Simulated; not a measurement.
Input of the run:

```
crystal:
  lattice:
    - [5.6896945747, 0.0, 0.0]
    - [-1.8965648582, 5.3642954889, 0.0]
    - [0.0, 0.0, 25.7724161668]
  atoms:
    - { symbol: Ta, position: [0.25, 0.25, 0.3104093908] }
    - { symbol: Ta, position: [0.25, 0.75, 0.3104093908] }
    - { symbol: Ta, position: [0.75, 0.25, 0.3104093908] }
    - { symbol: Ta, position: [0.75, 0.75, 0.3104093908] }
    - { symbol: Ta, position: [0.4990775246, 0.4984656324, 0.3989234618] }
    - { symbol: Ta, position: [0.4989309227, -0.0016554123, 0.3956848143] }
    - { symbol: Ta, position: [0.0003284703, 0.501147328, 0.3989460245] }
    - { symbol: Ta, position: [-0.000160196, 0.0015220853, 0.3982423035] }
    - { symbol: Ta, position: [0.7639869185, 0.7472853278, 0.4879127189] }
    - { symbol: Ta, position: [0.7233202916, 0.2210269747, 0.4856757011] }
    - { symbol: Ta, position: [0.2776820406, 0.776599461, 0.4879318263] }
    - { symbol: Ta, position: [0.2358198724, 0.2569749984, 0.4897302374] }
basis:
  ecutwfc: 420
kpoints:
  mp_grid: { grid: [4, 4, 1] }
hamiltonian:
  xc: pbe
  dispersion: d3bj
scf:
  occupations: { method: gaussian, width: 0.1 }
output:
  forces: true
  eigenvalues: true
  write_density: true
  volumetric_format: npy
efield:
  axis: 3
  dipole_correction: true
  ramp_width: 0.04
```

Launched with:
```bash
dft run input.yaml --threads 4 --pin off --max-ram 10240MiB --backend cpu --events-out ev --progress --plain --runs-dir out
```

What does the potential across the slab give for the work function?

The work function is 4.76 eV on the top face and 4.74 eV on the bottom face. The two vacuum levels nearly agree, so the slab has next to no dipole along its normal. The outermost atoms are 4.6 Å apart, which leaves 21.2 Å of vacuum in a cell 25.8 Å high.

The atoms aren't at rest in this cell (largest force 0.8 eV/Å), so the relaxed material can differ. Spin-orbit coupling is left out, which matters for Ta.

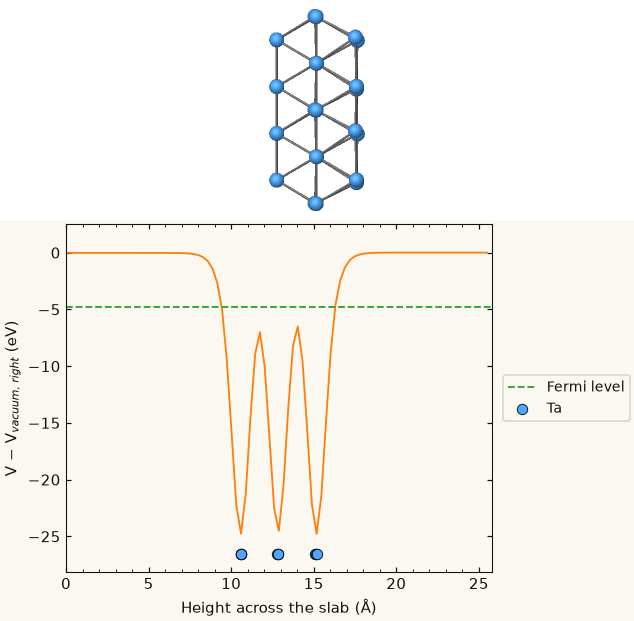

Plane-averaged electrostatic potential energy of an electron across the slab; circles at the bottom mark the heights of the atoms. The structure is drawn too.

The PBE+D3(BJ) single point behind this (12 atoms in its input) needed 16 s (wall time) on 4 threads of Intel Xeon Platinum 8375C (Ice Lake), with a peak memory of 1.8 GiB. The host was shared, so the time is rough. The program was a development build.
